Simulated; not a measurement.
# InSe monolayer: X-ray emission and the states behind it

InSe monolayer, a = 4.047 Å in the plane. Computed with PBEsol (a plane-wave cutoff of 420 eV and 6 × 6 × 1 k-points). Each emission line was made from the density of states around the emitting atom, broadened by 0.2 eV (Gaussian, full width), by the core hole's lifetime and by 0.05 eV more for each eV of depth, for the lifetime of the hole that is left in the band, without transition matrix elements; energies count from the valence-band top, not from the core level.

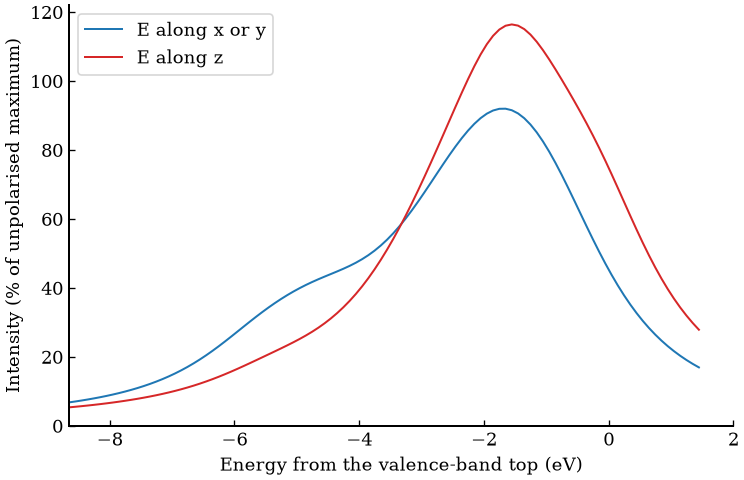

Peaks of over 60 % of a curve's maximum lie at −1.7 eV with E along x or y; −1.6 eV with E along z. The Se K-beta valence line shows p states of Se, and light polarised along an axis picks the p orbitals that point along it. The difference between the curves is the anisotropy of these orbitals in the crystal.

The run has no spin–orbit coupling, which matters for Se and In.

Run time: 15 s on 4 threads of Arm Neoverse V1, shared host (SCF, states at listed k-points, fields at the nuclei and DOS, PBEsol, InSe, 4 atoms, k-mesh 6×6×1, cutoff 420 eV).
